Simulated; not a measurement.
# MgBr2: a spread of methods and bases

How do the results and run time of MgBr2 respond when the settings are drawn wide?

Method: the settings change from run to run; program: unnamed code, Gaussian basis.

**1. The geometry**

The geometry comes from an earlier relaxation with r2SCAN-D4 in a triple-zeta def2 set; it is a stationary point.

3 atoms, charge 0, spin multiplicity 1.

Atoms are counted from 1 here; the program's logs count them from 0.

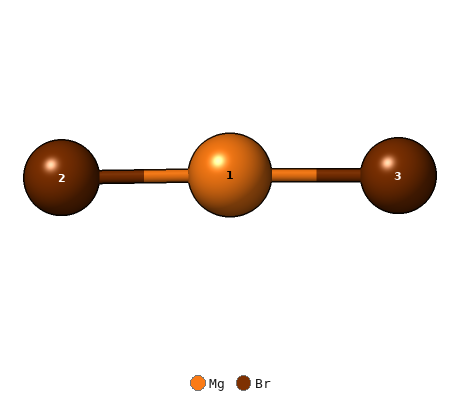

The structure; magnesium orange, bromine brown; atoms are numbered from 1 in the order of the file.

**2. B3LYP5/6-31G**

Options: atoms shaken by 0.03 Å.

Input file in.yaml:

```yaml
crystal:
  periodic: [false, false, false]
  atoms:
    - {symbol: Mg, position_ang: [0.024730, -0.001071, -0.001482]}
    - {symbol: Br, position_ang: [-0.048410, -0.057010, 2.346306]}
    - {symbol: Br, position_ang: [0.015126, -0.024322, -2.325629]}
basis:
  gaussian: {orbitals: 6-31G}
hamiltonian: {xc: {name: B3LYP5}}
output: {forces: true}
```

Launch:

```console
dft run in.yaml --threads 4 --pin off --events-out ev --progress --plain --max-ram 3916MiB
```

Standard output:

```text
Functional definition: B3LYP5
  name "B3LYP5"
  cite "Stephens, Devlin, Chabalowski & Frisch, J. Phys. Chem. 98, 11623 (1994) doi:10.1021/j100096a001"
  cite "Becke, Phys. Rev. A 38, 3098 (1988) doi:10.1103/PhysRevA.38.3098"
  cite "Lee, Yang & Parr, Phys. Rev. B 37, 785 (1988) doi:10.1103/PhysRevB.37.785"
  cite "Vosko, Wilk & Nusair, Can. J. Phys. 58, 1200 (1980) doi:10.1139/p80-159"
  parameter a0 = 0.2
  parameter ax = 0.72
  parameter ac = 0.81
  exchange = (1 - a0 - ax)*slater_x + ax*b88_x + a0*exact_x
  correlation = (1 - ac)*vwn5_c + ac*lyp_c
654 factors; integrals over basis functions are off by at most 3.5e-4 eV
mean field evaluation 1: about -145511.9421 eV, gradient 1.9e1 eV
mean field evaluation 2: about -145511.0640 eV, gradient 2.8e1 eV
mean field evaluation 4: about -145513.5788 eV, gradient 1.8e-1 eV
mean field evaluation 8: about -145513.5852 eV, gradient 1.8e-2 eV
mean field -145513.58523019 eV, -5347.5256245588 hartree, gradient 1.6e-5 eV, S^2 0.000000; 0 other end points of the search recorded, 0 dependent functions left out
the calculation of the forces begins
reference -145513.58545022 eV, -5347.5256326450 hartree; 41, 41 occupied and 30, 30 virtual orbitals, 654 factors
Total energy: -145513.58545022 eV, -5347.5256326450 hartree
Atom 0 at     0.024730    -0.001071    -0.001482 Å, force    -0.012685    -0.010400     0.291669 eV/Å
Atom 1 at    -0.048410    -0.057010     2.346306 Å, force     0.002019     0.004109     0.359682 eV/Å
Atom 2 at     0.015126    -0.024322    -2.325629 Å, force     0.010667     0.006291    -0.651351 eV/Å
Dipole moment:     0.038513     0.036820    -0.017390 e Å
```

Run time: 1 s. Hardware: 4 threads of Arm Neoverse V2, shared host.

Largest force 0.651 eV/Å, dipole 0.27 D.

**3. LC-wPBE/def2-SVPD**

Input file in.yaml:

```yaml
crystal:
  periodic: [false, false, false]
  atoms:
    - {symbol: Mg, position_ang: [-0.012796, -0.007384, -0.000158]}
    - {symbol: Br, position_ang: [-0.010136, -0.016543, 2.322260]}
    - {symbol: Br, position_ang: [0.022932, 0.023927, -2.322101]}
basis:
  gaussian: {orbitals: def2-SVPD}
hamiltonian: {xc: {name: LC-wPBE}}
```

Same command.

Standard output (excerpt; [...] marks lines left out):

```text
Functional definition: LC-wPBE
  name "LC-wPBE"
  cite "Vydrov & Scuseria, J. Chem. Phys. 125, 234109 (2006) doi:10.1063/1.2409292"
  cite "Heyd & Scuseria, J. Chem. Phys. 120, 7274 (2004) doi:10.1063/1.1668634"
  cite "Ernzerhof & Perdew, J. Chem. Phys. 109, 3313 (1998) doi:10.1063/1.476928"
  cite "Perdew, Burke & Ernzerhof, Phys. Rev. Lett. 77, 3865 (1996) doi:10.1103/PhysRevLett.77.3865"
  parent pbe
[...]
1086 factors; their error is unknown
352 factors; integrals over basis functions are off by at most 4.1e-5 eV
[...]
mean field -145501.11826430 eV, -5347.0674720128 hartree, gradient 4.8e-5 eV, S^2 0.000000; 0 other end points of the search recorded, 0 dependent functions left out
reference -145501.11826431 eV, -5347.0674720131 hartree; 41, 41 occupied and 62, 62 virtual orbitals, 1086 factors
Total energy: -145501.11826431 eV, -5347.0674720131 hartree
```

Run time: 1.1 s. Hardware: 4 threads of Arm Neoverse V2, shared host.

**4. HSE06/def2-mTZVPP**

Set apart from the defaults: charge +1, multiplicity 2, D3(BJ) dispersion.

in.yaml, as its differences from that of step 3:

```diff
@@ -7,3 +7,7 @@
 basis:
-  gaussian: {orbitals: def2-SVPD}
-hamiltonian: {xc: {name: LC-wPBE}}
+  gaussian: {orbitals: def2-mTZVPP}
+total_charge: 1
+magnetization: {spin_polarized: true, initial_magnetization: 1}
+hamiltonian: {xc: {name: HSE06}, dispersion: d3bj}
+scf: {omitted_lower_state_checks: [starts]}
+output: {forces: true}
```

Launched as before.

Standard output (excerpt; [...] marks lines left out):

```text
Functional definition: HSE06
  name "HSE06"
  cite "Heyd, Scuseria & Ernzerhof, J. Chem. Phys. 118, 8207 (2003) doi:10.1063/1.1564060"
  cite "Krukau, Vydrov, Izmaylov & Scuseria, J. Chem. Phys. 125, 224106 (2006) doi:10.1063/1.2404663"
  cite "Heyd & Scuseria, J. Chem. Phys. 120, 7274 (2004) doi:10.1063/1.1668634"
  cite "Ernzerhof & Perdew, J. Chem. Phys. 109, 3313 (1998) doi:10.1063/1.476928"
  cite "Perdew, Burke & Ernzerhof, Phys. Rev. Lett. 77, 3865 (1996) doi:10.1103/PhysRevLett.77.3865"
  parent pbe
[...]
  # The whole range is PBE's own exchange, as in plane waves. The composition of these papers is wPBEh.
[...]
784 factors; integrals over basis functions are off by at most 3.0e-4 eV
49 factors; integrals over basis functions are off by at most 7.6e-7 eV
[...]
mean field -145511.50121292 eV, -5347.4490383369 hartree, gradient 5.2e-7 eV, S^2 0.754361; 0 other end points of the search recorded, 0 dependent functions left out
[...]
reference -145511.50125822 eV, -5347.4490400014 hartree; 41, 40 occupied and 45, 46 virtual orbitals, 784 factors
Total energy: -145511.56879097 eV, -5347.4515217842 hartree
Atom 0 at    -0.012796    -0.007384    -0.000158 Å, force    -0.008377    -0.004835    -0.000029 eV/Å
Atom 1 at    -0.010136    -0.016543     2.322260 Å, force    -0.001259    -0.004249     0.765035 eV/Å
Atom 2 at     0.022932     0.023927    -2.322101 Å, force     0.009636     0.009084    -0.765006 eV/Å
Dipole moment:    -0.018575    -0.010719    -0.000217 e Å
Checks for a lower state left out: starts
```

Run time: 9.5 s. Hardware: 4 threads of Arm Neoverse V2, shared host.

Largest force 0.765 eV/Å, ⟨S²⟩ 0.754.

**5. wB97/6-31G**

Options: multiplicity 3, coordinates scaled by 0.92, a grid of angular degree 23.

Input file in.yaml:

```yaml
crystal:
  periodic: [false, false, false]
  atoms:
    - {symbol: Mg, position_ang: [-0.011772, -0.006793, -0.000146]}
    - {symbol: Br, position_ang: [-0.009325, -0.015220, 2.136479]}
    - {symbol: Br, position_ang: [0.021098, 0.022013, -2.136333]}
basis:
  gaussian: {orbitals: 6-31G, final_grid: {core_spheres: 8, valence_spheres: 7, degree: 23}}
magnetization: {spin_polarized: true, initial_magnetization: 2}
hamiltonian: {xc: {name: wB97}}
scf: {omitted_lower_state_checks: [starts]}
```

Same command.

Standard output (excerpt; [...] marks lines left out):

```text
Functional definition: wB97
  name "wB97"
  cite "Chai & Head-Gordon, J. Chem. Phys. 128, 084106 (2008) doi:10.1063/1.2834918"
  cite "Becke, J. Chem. Phys. 107, 8554 (1997) doi:10.1063/1.475007"
[...]
  # The coefficients of nought are those of the uniform gas.
[...]
      + integral(e_c_pw_opposite_spin*poly(b97_u_opposite, 1, cos1, cos2, cos3, cos4))
[...]
828 factors; their error is unknown
216 factors; integrals over basis functions are off by at most 2.3e-5 eV
[...]
mean field -145520.83294216 eV, -5347.7919730611 hartree, gradient 7.0e-6 eV, S^2 2.006299; 1 other end points of the search recorded, 0 dependent functions left out
reference -145520.83294213 eV, -5347.7919730601 hartree; 42, 40 occupied and 29, 31 virtual orbitals, 828 factors
Total energy: -145520.83294213 eV, -5347.7919730601 hartree
Checks for a lower state left out: starts
```

It took 5.5 s on 4 threads of Arm Neoverse V2, shared host.

⟨S²⟩ 2.006.

**6. The runs in one table**

```tsv
level	charge	multiplicity	geometry	functions	energy (eV)	time
B3LYP5/6-31G	0	1	shaken	71	-145513.585	1 s
LC-wPBE/def2-SVPD	0	1	relaxed	103	-145501.118	1.1 s
HSE06/def2-mTZVPP	1	2	relaxed	86	-145511.569	9.5 s
wB97/6-31G	0	3	scaled	71	-145520.833	5.5 s
```

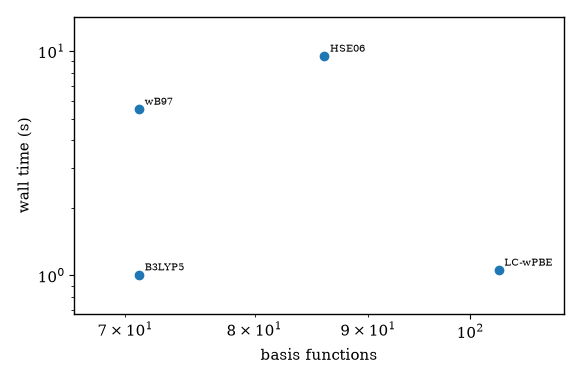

Wall time against the number of basis functions (shared host).

**7. Results**

| quantity | value |
| --- | --- |
| runs | 4 |
| quickest | B3LYP5/6-31G, 1 s |
| slowest | HSE06/def2-mTZVPP, 9.5 s |

**Reading.** The runs differ in state or geometry as well as level, so their energies can't be set against each other. Run time spans a factor of 9, from B3LYP5/6-31G to HSE06/def2-mTZVPP. The jobs differ in tasks and options as well as level.
